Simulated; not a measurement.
**Run report: O³⁺, atomic calculation**

O³⁺ (Z = 8, 5 electrons) in the configuration [He] 2s2 2p1. Computed at this level: non-relativistic Kohn-Sham, HCTH/407, spin-unpolarised, spherical densities, point nucleus (the in-house radial solver).

### Input
```
Z 8
configuration [He] 2s2 2p1 3s0 3p0 3d0
relativity non-relativistic
functional hcth_407
spin unpolarised
nucleus point
```

Energies in input and log are in hartree, lengths in bohr.

Hardware: 1 CPU thread, shared host.

### Output
```
1s      1   2.0000         -21.55977243
2s      1   2.0000          -2.93723370
2p      1   1.0000          -2.39278030
3s      1   0.0000          -0.90290890
3p      1   0.0000          -0.76749989
3d      1   0.0000          -0.64084591
Etot -71.14331137587317
Ekin 70.9252444328821
Encl -157.05523311107902
Eh 21.660340571074705
Exc -6.673663268750941
err 1.2114127753658978e-10
it 14
```

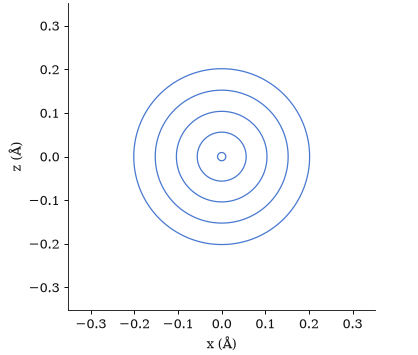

**Figure 1.** One occupied orbital is shown. In the xz plane through the nucleus, contours of ψ are drawn, solid for positive and dashed for negative values, each about twice the one before. (1 bohr = 0.529 Å.) The radial function comes from the spherical calculation and is multiplied by a real spherical harmonic; the overall sign is chosen so that the largest lobe of P(r) is positive. It is 1s. It has no angular node and no radial node. The maximum of P² lies at 0.130 bohr, ⟨r⟩ = 0.199 bohr, 90 % of the charge lies within 0.356 bohr, and the eigenvalue is −586.7 eV, with 2 electrons in the shell.

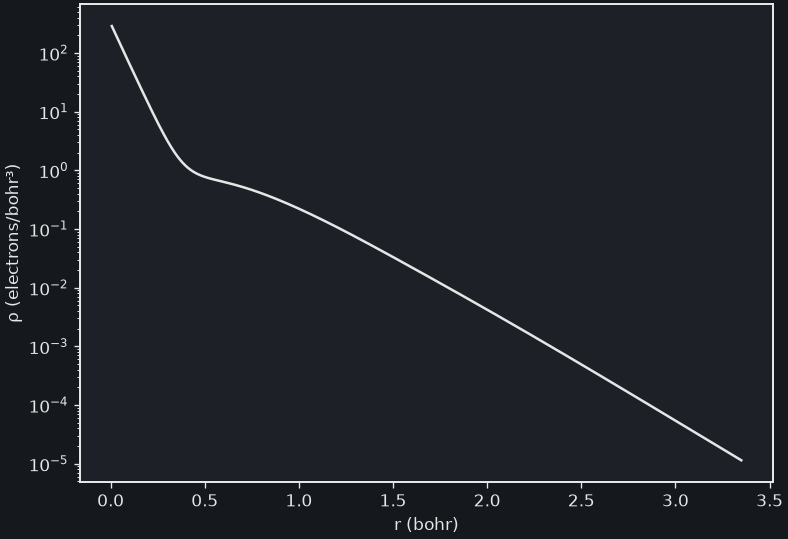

**Figure 2.** The electron density ρ(r) on a logarithmic scale. The density falls from 290 electrons/bohr³ at the inner end (r = 0.0063 bohr) to 0.001 at r = 2.34 bohr, a common measure of the size of an atom or ion. At the nucleus d ln ρ/dr is −16 per bohr, near the cusp value −2Z = −16. The steps in the slope mark the shells; the radial density has its minima at 0.44 bohr.

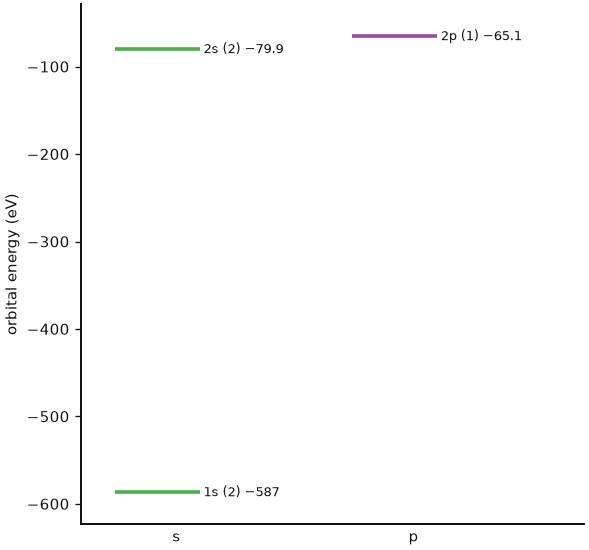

**Figure 3.** The outer levels are drawn (occupations in brackets). The highest occupied level is 2p at −65.1 eV. From the top down the occupied levels run 2p (−65.1 eV), 2s (−79.9 eV), 1s (−586.7 eV). The measured ionisation energy (NIST) is 77.4 eV; minus the highest level, 65.1 eV, lies 16 % below it, as is usual for a semilocal functional, whose potential decays too fast.

### Summary

```
                       quantity                value
                        outcome            converged
                   total energy   −71.143311 hartree
                 kinetic energy    70.925244 hartree
        electron–nucleus energy  −157.055233 hartree
                 Hartree energy    21.660341 hartree
    exchange–correlation energy    −6.673663 hartree
radius at density 0.001 e/bohr³            2.34 bohr
                 SCF iterations                   14
```

Run time: the run behind this needed 0.04 s (wall time) on one thread (processor not recorded).
